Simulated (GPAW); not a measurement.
System: a single 1H layer of WS$_{2}$, 3 atoms in the cell; a = 3.18 Å, b = 3.18 Å, c = 16.95 Å, α = 90.00°, β = 90.00°, γ = 120.00°. Starting point: LDA, the program's PAW data sets (release 1.2.1) made for this functional, no spin polarisation, no spin-orbit coupling, 6×6×1 k mesh, 450 eV cutoff, Fermi-Dirac smearing of 0.001 eV (GPAW 26.7.0). Many-body step: G0W0 with response cutoff 80 eV, frequency model plasmon pole and response bands 241, extrapolated in the response cutoff.

In LDA the smallest gap over these k points is 1.76 eV, with direct gaps of 1.78 eV at K and 2.89 eV at Γ.

**What does G0W0 give?**

Over the k points that were corrected, the smallest gap goes from 1.76 eV in LDA (direct at K to within 0.02 eV) to 2.84 eV in G0W0 (direct at K), a change of +1.08 eV (+61 %). Counted from the valence top, the lowest empty level moves by +1.08 eV at K and +1.01 eV at Γ: a spread of 0.07 eV on a mean of 1.04 eV, so one scissor shift describes this level well. Only two empty levels a point were corrected, so a higher one could drop under them. The top filled level also moves against the valence top, by −0.10 eV at Γ. The quasiparticle weight (renormalisation factor) is 0.78 for the top filled and first empty levels.

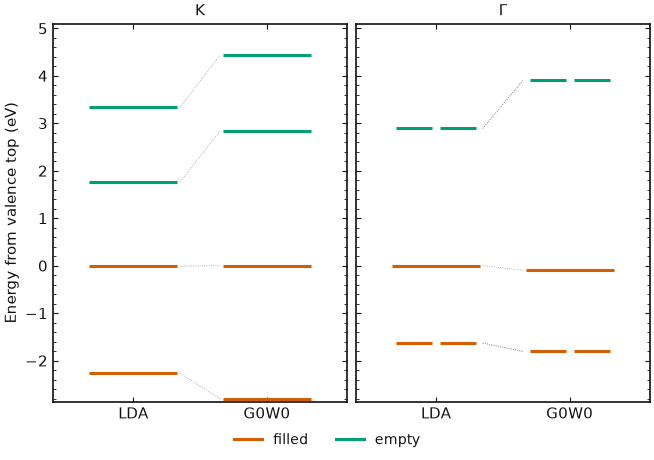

Levels at K and Γ in LDA and in G0W0, each set counted from its own valence top. Degenerate partners of corrected states are drawn at the same energy.

```
k point  LDA direct gap (eV)  G0W0 direct gap (eV)
      K                 1.78                  2.84
      Γ                 2.89                  4.00
```

The k mesh is coarse. The quasiparticle gap is taken among the few k points that were corrected. The long-wavelength limit can be off by several per cent where d states take part. Spin-orbit coupling is left out, which matters for W. The measured monolayer has a direct gap at K; the cell width and spin-orbit coupling decide how near Γ comes to the top. The mesh is finite, so these values aren't fully converged.

Timing: the GPAW run behind this (3 atoms in its input) took 10 min on one thread of Arm Neoverse V1. The host was shared with other jobs.
